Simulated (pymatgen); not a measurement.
# X-ray and neutron powder patterns of Cs₂LiInCl₆

Cs₂LiInCl₆, cubic, space group Fm3̄m (No. 225), with a = 10.494 Å (computed by DFT). The two patterns below are simulations from the same structure, for X-rays of 0.4138 Å and neutrons of 2.41 Å (without magnetic scattering). The axis Q = 4π sin θ/λ doesn’t depend on the wavelength, so lines of the same planes stand at the same place.

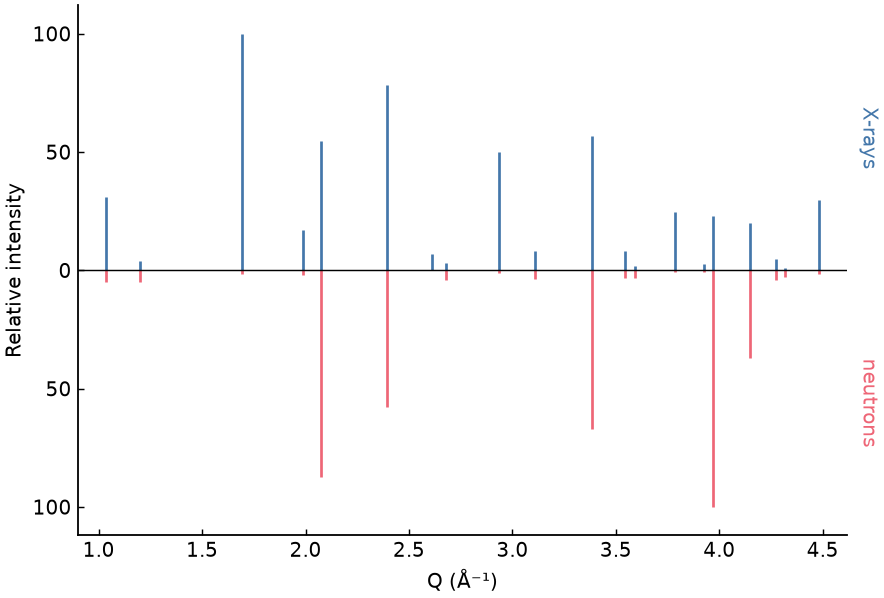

In the range that both cover, (220) (d = 3.710 Å) is the strongest line with X-rays and (622) (d = 1.582 Å) with neutrons. (622) goes from 23 % with X-rays to 100 % with neutrons. (220) goes from 100 % with X-rays to 2 % with neutrons. X-rays scatter from electrons, so Cs with 55 of them outweighs Li with 3, and the atoms' scattering falls off towards high Q. Neutrons scatter from nuclei, without such a fall-off, and with scattering lengths that have nothing to do with the number of electrons: 5.4 fm for Cs, 4.1 fm for In, 9.6 fm for Cl and −1.9 fm for Li. The negative sign of Li means a phase opposite to that of the other nuclei. The X-ray pattern was computed with B factors of 0.3 to 0.5 Å², the neutron pattern with the atoms at rest. Both patterns are scaled to their strongest line in the range shown; lines under about 0.5 % are missing. Whether Cs₂LiInCl₆ takes this structure at room conditions isn't tested here.

Measured cost of the runs behind these results (pymatgen, Cs2LiInCl6), all on 1 thread of Arm Neoverse V1, shared host:

| run | wall time |
| --- | --- |
| X-ray powder pattern | 1.9 s |
| neutron powder pattern | 1.9 s |
